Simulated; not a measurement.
**BGeH2 (doublet): PBE, r2SCAN, PBE0, B3LYP, r2SCAN0 over a scan of the distance Ge1–B2, cc-pVTZ**

How well do these functionals follow the top wave-function level for BGeH2 (doublet) over a scan of the distance Ge1–B2?

The runs use an electronic-structure code, Gaussian basis; cc-pVTZ, all electrons in the functionals.

To be run: PBE, r2SCAN, PBE0, B3LYP, r2SCAN0, at 1.699 Å; 1.885 Å; 2.026 Å; 2.569 Å; 3.482 Å; 4.997 Å.

**1. What is computed**

The geometry derives from a PBE0/def2-TZVP stationary point (not a proven minimum). One bond is set to the value named and the two fragments are kept rigid. No spin-orbit coupling is included. The filled d shell of Ge may be among the frozen orbitals whatever the setting's name suggests; the logs give the count.

4 atoms, charge 0, spin multiplicity 2.

Atoms are counted from 1 here; the program's logs count them from 0.

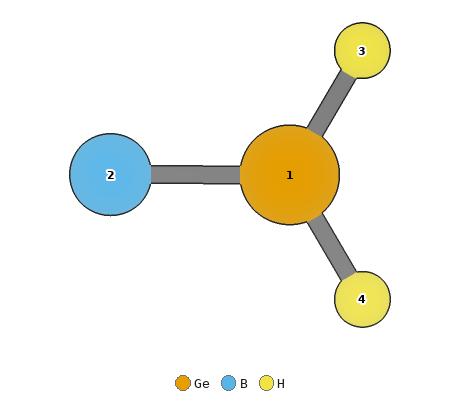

The structure; germanium amber, boron blue, hydrogen yellow; atoms are numbered from 1 in the order of the file.

No dispersion term is added. B3LYP takes the VWN-RPA correlation.

The geometry shown and the zero of energy belong to the point 1.885 Å. The yardstick, UCCSDT(Q), and other wave-function levels (R restricted, U unrestricted, valence and pair active spaces) come from earlier runs.

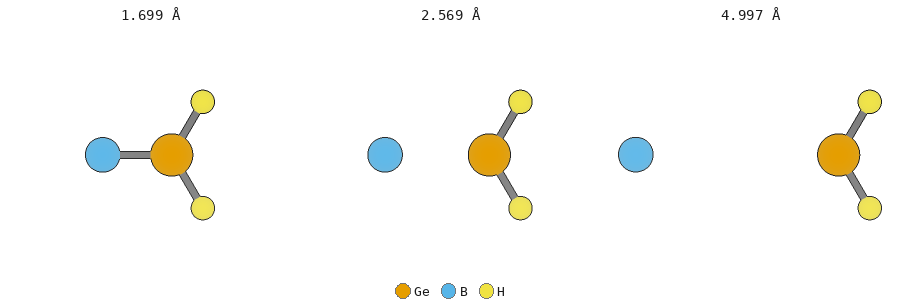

Three points of the scan; sticks are drawn by distance.

**2. PBE, 1.699 Å**

Contents of in.yaml:

```yaml
crystal:
  periodic: [false, false, false]
  atoms:
    - {symbol: Ge, position_ang: [0.000000, 0.000000, -0.196850]}
    - {symbol: B, position_ang: [0.000000, 0.000000, 1.502150]}
    - {symbol: H, position_ang: [0.000000, 1.313392, -0.962626]}
    - {symbol: H, position_ang: [0.000000, -1.313392, -0.962626]}
basis:
  gaussian: {orbitals: cc-pVTZ}
magnetization: {spin_polarized: true, initial_magnetization: 1}
hamiltonian: {xc: {name: PBE}}
output: {orbitals: {seedname: orbitals}}
```

Command:

```bash
$ dft run in.yaml --threads 1 --pin off --events-out ev --progress --plain --max-ram 2816MiB --backend cpu
```

What it wrote, cut to the lines that bear on the results:

```text
Functional definition: PBE
  name "PBE"
  cite "Perdew, Burke & Ernzerhof, Phys. Rev. Lett. 77, 3865 (1996) doi:10.1103/PhysRevLett.77.3865"
  parent pbe
[...]
689 factors; their error is unknown
[...]
mean field -57212.68840917 eV, -2102.5275188840 hartree, gradient 2.4e-5 eV, S^2 0.764471; 14 other end points of the search recorded, 0 dependent functions left out
reference -57212.68844273 eV, -2102.5275201173 hartree; 20, 19 occupied and 81, 82 virtual orbitals, 689 factors
Total energy: -57212.68844273 eV, -2102.5275201173 hartree
```

Wall time 12 s (1 thread of AMD EPYC 7R13, shared host).

From the report: ⟨S²⟩ of the determinant 0.764 (pure doublet: 0.75).

**3. PBE, 1.885 Å**

Contents of in.yaml:

```yaml
crystal:
  periodic: [false, false, false]
  atoms:
    - {symbol: Ge, position_ang: [0.000000, 0.000000, -0.220401]}
    - {symbol: B, position_ang: [0.000000, 0.000000, 1.664781]}
    - {symbol: H, position_ang: [0.000000, 1.313392, -0.986177]}
    - {symbol: H, position_ang: [0.000000, -1.313392, -0.986177]}
basis:
  gaussian: {orbitals: cc-pVTZ}
magnetization: {spin_polarized: true, initial_magnetization: 1}
hamiltonian: {xc: {name: PBE}}
output: {orbitals: {seedname: orbitals}}
```

Same command.

What it wrote, cut to the lines that bear on the results:

```text
Functional definition: PBE
  name "PBE"
  cite "Perdew, Burke & Ernzerhof, Phys. Rev. Lett. 77, 3865 (1996) doi:10.1103/PhysRevLett.77.3865"
  parent pbe
[...]
689 factors; their error is unknown
[...]
mean field -57213.19176048 eV, -2102.5460167034 hartree, gradient 5.3e-6 eV, S^2 0.775011; 16 other end points of the search recorded, 0 dependent functions left out
reference -57213.19179488 eV, -2102.5460179676 hartree; 20, 19 occupied and 81, 82 virtual orbitals, 689 factors
Total energy: -57213.19179488 eV, -2102.5460179676 hartree
```

Run time: 14 s. Hardware: 1 thread of AMD EPYC 7R13, shared host.

From the report: ⟨S²⟩ of the determinant 0.775 (pure doublet: 0.75).

**4. PBE, 2.026 Å**

Contents of in.yaml:

```yaml
crystal:
  periodic: [false, false, false]
  atoms:
    - {symbol: Ge, position_ang: [0.000000, 0.000000, -0.238214]}
    - {symbol: B, position_ang: [0.000000, 0.000000, 1.787786]}
    - {symbol: H, position_ang: [0.000000, 1.313392, -1.003990]}
    - {symbol: H, position_ang: [0.000000, -1.313392, -1.003990]}
basis:
  gaussian: {orbitals: cc-pVTZ}
magnetization: {spin_polarized: true, initial_magnetization: 1}
hamiltonian: {xc: {name: PBE}}
output: {orbitals: {seedname: orbitals}}
```

Same command.

What it wrote, cut to the lines that bear on the results:

```text
Functional definition: PBE
  name "PBE"
  cite "Perdew, Burke & Ernzerhof, Phys. Rev. Lett. 77, 3865 (1996) doi:10.1103/PhysRevLett.77.3865"
  parent pbe
[...]
689 factors; their error is unknown
[...]
mean field -57213.20407932 eV, -2102.5464694126 hartree, gradient 7.9e-6 eV, S^2 1.051453; 18 other end points of the search recorded, 0 dependent functions left out
reference -57213.20411435 eV, -2102.5464706996 hartree; 20, 19 occupied and 81, 82 virtual orbitals, 689 factors
Total energy: -57213.20411435 eV, -2102.5464706996 hartree
```

It took 20 s on 1 thread of AMD EPYC 7R13, shared host.

From the report: ⟨S²⟩ of the determinant 1.051 (pure doublet: 0.75).

From 1.885 Å: -0.012 eV.

**5. PBE, 2.569 Å**

Contents of in.yaml:

```yaml
crystal:
  periodic: [false, false, false]
  atoms:
    - {symbol: Ge, position_ang: [0.000000, 0.000000, -0.306900]}
    - {symbol: B, position_ang: [0.000000, 0.000000, 2.262100]}
    - {symbol: H, position_ang: [0.000000, 1.313392, -1.072676]}
    - {symbol: H, position_ang: [0.000000, -1.313392, -1.072676]}
basis:
  gaussian: {orbitals: cc-pVTZ}
magnetization: {spin_polarized: true, initial_magnetization: 1}
hamiltonian: {xc: {name: PBE}}
output: {orbitals: {seedname: orbitals}}
```

Launched as before.

What it wrote, cut to the lines that bear on the results:

```text
Functional definition: PBE
  name "PBE"
  cite "Perdew, Burke & Ernzerhof, Phys. Rev. Lett. 77, 3865 (1996) doi:10.1103/PhysRevLett.77.3865"
  parent pbe
[...]
689 factors; their error is unknown
[...]
mean field -57212.69701375 eV, -2102.5278350964 hartree, gradient 1.4e-5 eV, S^2 0.755069; 14 other end points of the search recorded, 0 dependent functions left out
reference -57212.69705071 eV, -2102.5278364547 hartree; 20, 19 occupied and 81, 82 virtual orbitals, 689 factors
Total energy: -57212.69705071 eV, -2102.5278364547 hartree
```

It took 12 s on 1 thread of AMD EPYC 7R13, shared host.

From the report: ⟨S²⟩ of the determinant 0.755 (pure doublet: 0.75).

From 1.885 Å: +0.495 eV.

**6. PBE, 3.482 Å**

Contents of in.yaml:

```yaml
crystal:
  periodic: [false, false, false]
  atoms:
    - {symbol: Ge, position_ang: [0.000000, 0.000000, -0.422388]}
    - {symbol: B, position_ang: [0.000000, 0.000000, 3.059612]}
    - {symbol: H, position_ang: [0.000000, 1.313392, -1.188164]}
    - {symbol: H, position_ang: [0.000000, -1.313392, -1.188164]}
basis:
  gaussian: {orbitals: cc-pVTZ}
magnetization: {spin_polarized: true, initial_magnetization: 1}
hamiltonian: {xc: {name: PBE}}
output: {orbitals: {seedname: orbitals}}
```

Launched as before.

What it wrote, cut to the lines that bear on the results:

```text
Functional definition: PBE
  name "PBE"
  cite "Perdew, Burke & Ernzerhof, Phys. Rev. Lett. 77, 3865 (1996) doi:10.1103/PhysRevLett.77.3865"
  parent pbe
[...]
689 factors; their error is unknown
[...]
mean field -57211.22832872 eV, -2102.4738619170 hartree, gradient 5.9e-6 eV, S^2 0.752958; 15 other end points of the search recorded, 0 dependent functions left out
reference -57211.22836723 eV, -2102.4738633321 hartree; 20, 19 occupied and 81, 82 virtual orbitals, 689 factors
Total energy: -57211.22836723 eV, -2102.4738633321 hartree
```

Run time: 17 s. Hardware: 1 thread of AMD EPYC 7R13, shared host.

From the report: ⟨S²⟩ of the determinant 0.753 (pure doublet: 0.75).

From 1.885 Å: +1.963 eV.

**7. PBE, 4.997 Å**

Contents of in.yaml:

```yaml
crystal:
  periodic: [false, false, false]
  atoms:
    - {symbol: Ge, position_ang: [0.000000, 0.000000, -0.614026]}
    - {symbol: B, position_ang: [0.000000, 0.000000, 4.382974]}
    - {symbol: H, position_ang: [0.000000, 1.313392, -1.379802]}
    - {symbol: H, position_ang: [0.000000, -1.313392, -1.379802]}
basis:
  gaussian: {orbitals: cc-pVTZ}
magnetization: {spin_polarized: true, initial_magnetization: 1}
hamiltonian: {xc: {name: PBE}}
output: {orbitals: {seedname: orbitals}}
```

The command is unchanged.

What it wrote, cut to the lines that bear on the results:

```text
Functional definition: PBE
  name "PBE"
  cite "Perdew, Burke & Ernzerhof, Phys. Rev. Lett. 77, 3865 (1996) doi:10.1103/PhysRevLett.77.3865"
  parent pbe
[...]
689 factors; their error is unknown
[...]
mean field -57210.60734443 eV, -2102.4510411652 hartree, gradient 1.4e-6 eV, S^2 0.920163; 19 other end points of the search recorded, 0 dependent functions left out
reference -57210.60738829 eV, -2102.4510427771 hartree; 20, 19 occupied and 81, 82 virtual orbitals, 689 factors
Total energy: -57210.60738829 eV, -2102.4510427771 hartree
```

It took 26 s on 1 thread of AMD EPYC 7R13, shared host.

From the report: ⟨S²⟩ of the determinant 0.920 (pure doublet: 0.75).

From 1.885 Å: +2.584 eV.

**8. r2SCAN, 1.699 Å**

Contents of in.yaml:

```yaml
crystal:
  periodic: [false, false, false]
  atoms:
    - {symbol: Ge, position_ang: [0.000000, 0.000000, -0.196850]}
    - {symbol: B, position_ang: [0.000000, 0.000000, 1.502150]}
    - {symbol: H, position_ang: [0.000000, 1.313392, -0.962626]}
    - {symbol: H, position_ang: [0.000000, -1.313392, -0.962626]}
basis:
  gaussian: {orbitals: cc-pVTZ}
magnetization: {spin_polarized: true, initial_magnetization: 1}
hamiltonian: {xc: {name: r2SCAN}}
```

The command is unchanged.

What it wrote, cut to the lines that bear on the results:

```text
Functional definition: r2SCAN
  name "r2SCAN"
  cite "Furness, Kaplan, Ning, Perdew & Sun, J. Phys. Chem. Lett. 11, 8208 (2020) doi:10.1021/acs.jpclett.0c02405"
  cite "Furness, Kaplan, Ning, Perdew & Sun, J. Phys. Chem. Lett. 11, 9248 (2020) doi:10.1021/acs.jpclett.0c03077"
  parent r2scan
[...]
689 factors; their error is unknown
[...]
mean field -57221.86700300 eV, -2102.8648259857 hartree, gradient 2.7e-6 eV, S^2 0.791326; 4 other end points of the search recorded, 0 dependent functions left out
reference -57221.86701552 eV, -2102.8648264457 hartree; 20, 19 occupied and 81, 82 virtual orbitals, 689 factors
Total energy: -57221.86701552 eV, -2102.8648264457 hartree
```

Run time: 13 s. Hardware: 1 thread of AMD EPYC 7R13, shared host.

From the report: ⟨S²⟩ of the determinant 0.791 (pure doublet: 0.75).

**9. r2SCAN, 1.885 Å**

Contents of in.yaml:

```yaml
crystal:
  periodic: [false, false, false]
  atoms:
    - {symbol: Ge, position_ang: [0.000000, 0.000000, -0.220401]}
    - {symbol: B, position_ang: [0.000000, 0.000000, 1.664781]}
    - {symbol: H, position_ang: [0.000000, 1.313392, -0.986177]}
    - {symbol: H, position_ang: [0.000000, -1.313392, -0.986177]}
basis:
  gaussian: {orbitals: cc-pVTZ}
magnetization: {spin_polarized: true, initial_magnetization: 1}
hamiltonian: {xc: {name: r2SCAN}}
```

The command is unchanged.

What it wrote, cut to the lines that bear on the results:

```text
Functional definition: r2SCAN
  name "r2SCAN"
  cite "Furness, Kaplan, Ning, Perdew & Sun, J. Phys. Chem. Lett. 11, 8208 (2020) doi:10.1021/acs.jpclett.0c02405"
  cite "Furness, Kaplan, Ning, Perdew & Sun, J. Phys. Chem. Lett. 11, 9248 (2020) doi:10.1021/acs.jpclett.0c03077"
  parent r2scan
[...]
689 factors; their error is unknown
[...]
mean field -57222.33858587 eV, -2102.8821563365 hartree, gradient 9.1e-6 eV, S^2 0.889654; 19 other end points of the search recorded, 0 dependent functions left out
reference -57222.33859861 eV, -2102.8821568047 hartree; 20, 19 occupied and 81, 82 virtual orbitals, 689 factors
Total energy: -57222.33859861 eV, -2102.8821568047 hartree
```

Run time: 51 s. Hardware: 1 thread of AMD EPYC 7R13, shared host; peak memory 0.25 GiB.

From the report: ⟨S²⟩ of the determinant 0.890 (pure doublet: 0.75).

**10. r2SCAN, 2.026 Å**

Contents of in.yaml:

```yaml
crystal:
  periodic: [false, false, false]
  atoms:
    - {symbol: Ge, position_ang: [0.000000, 0.000000, -0.238214]}
    - {symbol: B, position_ang: [0.000000, 0.000000, 1.787786]}
    - {symbol: H, position_ang: [0.000000, 1.313392, -1.003990]}
    - {symbol: H, position_ang: [0.000000, -1.313392, -1.003990]}
basis:
  gaussian: {orbitals: cc-pVTZ}
magnetization: {spin_polarized: true, initial_magnetization: 1}
hamiltonian: {xc: {name: r2SCAN}}
output: {forces: true}
```

The command is unchanged.

What it wrote:

```text
Functional definition: r2SCAN
  name "r2SCAN"
  cite "Furness, Kaplan, Ning, Perdew & Sun, J. Phys. Chem. Lett. 11, 8208 (2020) doi:10.1021/acs.jpclett.0c02405"
  cite "Furness, Kaplan, Ning, Perdew & Sun, J. Phys. Chem. Lett. 11, 9248 (2020) doi:10.1021/acs.jpclett.0c03077"
  parent r2scan
  parameter k0 = 0.174
  parameter k1 = 0.065
  parameter a1 = 4.9479
  exchange = r2scan_x(k0 = k0, k1 = k1, a1 = a1)
  correlation = r2scan_c
689 factors; their error is unknown
mean field evaluation 1: about -57221.4355 eV, gradient 1.2e1 eV
mean field evaluation 2: about -57217.1713 eV, gradient 2.3e1 eV
mean field evaluation 4: about -57222.1288 eV, gradient 2.1e0 eV
mean field evaluation 8: about -57222.2038 eV, gradient 2.0e-1 eV
mean field evaluation 16: about -57222.1966 eV, gradient 6.8e-5 eV
mean field evaluation 32: about -57222.3659 eV, gradient 1.6e-5 eV
mean field evaluation 64: about -57222.1966 eV, gradient 1.1e-5 eV
mean field evaluation 96: about -57219.9873 eV, gradient 1.8e-4 eV
mean field evaluation 128: about -57221.5143 eV, gradient 7.2e-1 eV
mean field evaluation 160: about -57222.0269 eV, gradient 3.8e0 eV
mean field -57222.36587204 eV, -2102.8831590850 hartree, gradient 2.1e-6 eV, S^2 1.276763; 16 other end points of the search recorded, 0 dependent functions left out
the calculation of the forces begins
reference -57222.36588523 eV, -2102.8831595695 hartree; 20, 19 occupied and 81, 82 virtual orbitals, 689 factors
WARN: the results are in doubt because the forces break the atoms' symmetry
Total energy: -57222.36588523 eV, -2102.8831595695 hartree
Atom 0 at     0.000000     0.000000    -0.238214 Å, force    -0.000000    -0.024037     0.486526 eV/Å
Atom 1 at     0.000000     0.000000     1.787786 Å, force    -0.000000     0.003437     0.364099 eV/Å
Atom 2 at     0.000000     1.313392    -1.003990 Å, force     0.000000     0.043989    -0.428667 eV/Å
Atom 3 at     0.000000    -1.313392    -1.003990 Å, force     0.000000    -0.023389    -0.421958 eV/Å
Dipole moment:    -0.000000     0.014823    -0.479259 e Å
In doubt: the forces break the atoms' symmetry
```

It took 51 s on 1 thread of AMD EPYC 7R13, shared host; peak memory 0.25 GiB.

From the report: ⟨S²⟩ of the determinant 1.277 (pure doublet: 0.75). The determinant is far from a pure spin state, so its energy mixes those of several spin states (harmless only where they are near-degenerate, as at dissociation). Mind the lines of doubt at the end of the log.

From 1.885 Å: -0.027 eV.

**11. r2SCAN, 2.569 Å**

Contents of in.yaml:

```yaml
crystal:
  periodic: [false, false, false]
  atoms:
    - {symbol: Ge, position_ang: [0.000000, 0.000000, -0.306900]}
    - {symbol: B, position_ang: [0.000000, 0.000000, 2.262100]}
    - {symbol: H, position_ang: [0.000000, 1.313392, -1.072676]}
    - {symbol: H, position_ang: [0.000000, -1.313392, -1.072676]}
basis:
  gaussian: {orbitals: cc-pVTZ}
magnetization: {spin_polarized: true, initial_magnetization: 1}
hamiltonian: {xc: {name: r2SCAN}}
```

The command is unchanged.

What it wrote, cut to the lines that bear on the results:

```text
Functional definition: r2SCAN
  name "r2SCAN"
  cite "Furness, Kaplan, Ning, Perdew & Sun, J. Phys. Chem. Lett. 11, 8208 (2020) doi:10.1021/acs.jpclett.0c02405"
  cite "Furness, Kaplan, Ning, Perdew & Sun, J. Phys. Chem. Lett. 11, 9248 (2020) doi:10.1021/acs.jpclett.0c03077"
  parent r2scan
[...]
689 factors; their error is unknown
[...]
mean field -57221.64630481 eV, -2102.8567154768 hartree, gradient 1.5e-5 eV, S^2 0.897150; 9 other end points of the search recorded, 0 dependent functions left out
reference -57221.64631859 eV, -2102.8567159834 hartree; 20, 19 occupied and 81, 82 virtual orbitals, 689 factors
Total energy: -57221.64631859 eV, -2102.8567159834 hartree
```

It took 21 s on 1 thread of AMD EPYC 7R13, shared host.

From the report: ⟨S²⟩ of the determinant 0.897 (pure doublet: 0.75).

From 1.885 Å: +0.692 eV.

**12. r2SCAN, 3.482 Å**

Contents of in.yaml:

```yaml
crystal:
  periodic: [false, false, false]
  atoms:
    - {symbol: Ge, position_ang: [0.000000, 0.000000, -0.422388]}
    - {symbol: B, position_ang: [0.000000, 0.000000, 3.059612]}
    - {symbol: H, position_ang: [0.000000, 1.313392, -1.188164]}
    - {symbol: H, position_ang: [0.000000, -1.313392, -1.188164]}
basis:
  gaussian: {orbitals: cc-pVTZ}
magnetization: {spin_polarized: true, initial_magnetization: 1}
hamiltonian: {xc: {name: r2SCAN}}
```

Launched as before.

What it wrote, cut to the lines that bear on the results:

```text
Functional definition: r2SCAN
  name "r2SCAN"
  cite "Furness, Kaplan, Ning, Perdew & Sun, J. Phys. Chem. Lett. 11, 8208 (2020) doi:10.1021/acs.jpclett.0c02405"
  cite "Furness, Kaplan, Ning, Perdew & Sun, J. Phys. Chem. Lett. 11, 9248 (2020) doi:10.1021/acs.jpclett.0c03077"
  parent r2scan
[...]
689 factors; their error is unknown
[...]
mean field -57220.06395925 eV, -2102.7985653500 hartree, gradient 9.6e-6 eV, S^2 0.755760; 11 other end points of the search recorded, 0 dependent functions left out
reference -57220.06397404 eV, -2102.7985658937 hartree; 20, 19 occupied and 81, 82 virtual orbitals, 689 factors
Total energy: -57220.06397404 eV, -2102.7985658937 hartree
```

Run time: 37 s. Hardware: 1 thread of AMD EPYC 7R13, shared host.

From the report: ⟨S²⟩ of the determinant 0.756 (pure doublet: 0.75).

From 1.885 Å: +2.275 eV.

**13. r2SCAN, 4.997 Å**

Contents of in.yaml:

```yaml
crystal:
  periodic: [false, false, false]
  atoms:
    - {symbol: Ge, position_ang: [0.000000, 0.000000, -0.614026]}
    - {symbol: B, position_ang: [0.000000, 0.000000, 4.382974]}
    - {symbol: H, position_ang: [0.000000, 1.313392, -1.379802]}
    - {symbol: H, position_ang: [0.000000, -1.313392, -1.379802]}
basis:
  gaussian: {orbitals: cc-pVTZ}
magnetization: {spin_polarized: true, initial_magnetization: 1}
hamiltonian: {xc: {name: r2SCAN}}
output: {forces: true}
```

Launched as before.

What it wrote:

```text
Functional definition: r2SCAN
  name "r2SCAN"
  cite "Furness, Kaplan, Ning, Perdew & Sun, J. Phys. Chem. Lett. 11, 8208 (2020) doi:10.1021/acs.jpclett.0c02405"
  cite "Furness, Kaplan, Ning, Perdew & Sun, J. Phys. Chem. Lett. 11, 9248 (2020) doi:10.1021/acs.jpclett.0c03077"
  parent r2scan
  parameter k0 = 0.174
  parameter k1 = 0.065
  parameter a1 = 4.9479
  exchange = r2scan_x(k0 = k0, k1 = k1, a1 = a1)
  correlation = r2scan_c
689 factors; their error is unknown
mean field evaluation 1: about -57213.0410 eV, gradient 1.4e1 eV
mean field evaluation 2: about -56977.8043 eV, gradient 1.1e2 eV
mean field evaluation 4: about -57069.8553 eV, gradient 8.4e1 eV
mean field evaluation 8: about -57219.3322 eV, gradient 1.2e0 eV
mean field evaluation 16: about -57219.3394 eV, gradient 2.5e0 eV
mean field evaluation 32: about -57219.7027 eV, gradient 5.8e-2 eV
mean field evaluation 64: about -57219.3170 eV, gradient 5.1e0 eV
mean field evaluation 96: about -57219.6076 eV, gradient 4.3e-1 eV
mean field evaluation 128: about -57219.7031 eV, gradient 2.7e-3 eV
mean field evaluation 160: about -57219.5647 eV, gradient 4.3e-1 eV
mean field evaluation 192: about -57219.0880 eV, gradient 6.8e-1 eV
mean field evaluation 224: about -57219.4618 eV, gradient 5.1e0 eV
mean field evaluation 256: about -57219.6797 eV, gradient 6.2e-2 eV
mean field -57219.70307559 eV, -2102.7853031201 hartree, gradient 1.3e-10 eV, S^2 1.222226; 22 other end points of the search recorded, 0 dependent functions left out
the calculation of the forces begins
reference -57219.70309263 eV, -2102.7853037462 hartree; 20, 19 occupied and 81, 82 virtual orbitals, 689 factors
WARN: the results are in doubt because the forces break the atoms' symmetry
Total energy: -57219.70309263 eV, -2102.7853037462 hartree
Atom 0 at     0.000000     0.000000    -0.614026 Å, force    -0.002576     0.000000     2.310886 eV/Å
Atom 1 at     0.000000     0.000000     4.382974 Å, force     0.000342    -0.000000    -0.029694 eV/Å
Atom 2 at     0.000000     1.313392    -1.379802 Å, force     0.001117     0.180564    -1.140596 eV/Å
Atom 3 at     0.000000    -1.313392    -1.379802 Å, force     0.001117    -0.180564    -1.140596 eV/Å
Dipole moment:     0.001427     0.000000    -0.179123 e Å
In doubt: the forces break the atoms' symmetry
```

Run time: 1.9 min. Hardware: 1 thread of AMD EPYC 7R13, shared host.

From the report: ⟨S²⟩ of the determinant 1.222 (pure doublet: 0.75). The program marks this result as in doubt; its last lines say why.

From 1.885 Å: +2.636 eV.

**14. PBE0, 1.699 Å**

Contents of in.yaml:

```yaml
crystal:
  periodic: [false, false, false]
  atoms:
    - {symbol: Ge, position_ang: [0.000000, 0.000000, -0.196850]}
    - {symbol: B, position_ang: [0.000000, 0.000000, 1.502150]}
    - {symbol: H, position_ang: [0.000000, 1.313392, -0.962626]}
    - {symbol: H, position_ang: [0.000000, -1.313392, -0.962626]}
basis:
  gaussian: {orbitals: cc-pVTZ}
magnetization: {spin_polarized: true, initial_magnetization: 1}
hamiltonian: {xc: {name: PBE0}}
output: {orbitals: {seedname: orbitals}}
```

Launched as before.

What it wrote, cut to the lines that bear on the results:

```text
Functional definition: PBE0
  name "PBE0"
  cite "Adamo & Barone, J. Chem. Phys. 110, 6158 (1999) doi:10.1063/1.478522"
  cite "Perdew, Burke & Ernzerhof, Phys. Rev. Lett. 77, 3865 (1996) doi:10.1103/PhysRevLett.77.3865"
  parent pbe
[...]
746 factors; their error is unknown
[...]
mean field -57214.31412472 eV, -2102.5872628284 hartree, gradient 5.1e-6 eV, S^2 0.774165; 2 other end points of the search recorded, 0 dependent functions left out
reference -57214.31415011 eV, -2102.5872637614 hartree; 20, 19 occupied and 81, 82 virtual orbitals, 746 factors
Total energy: -57214.31415011 eV, -2102.5872637614 hartree
```

Wall time 6 s (1 thread of AMD EPYC 7R13, shared host); peak memory 0.29 GiB.

From the report: ⟨S²⟩ of the determinant 0.774 (pure doublet: 0.75).

[end of part 1 of 3]
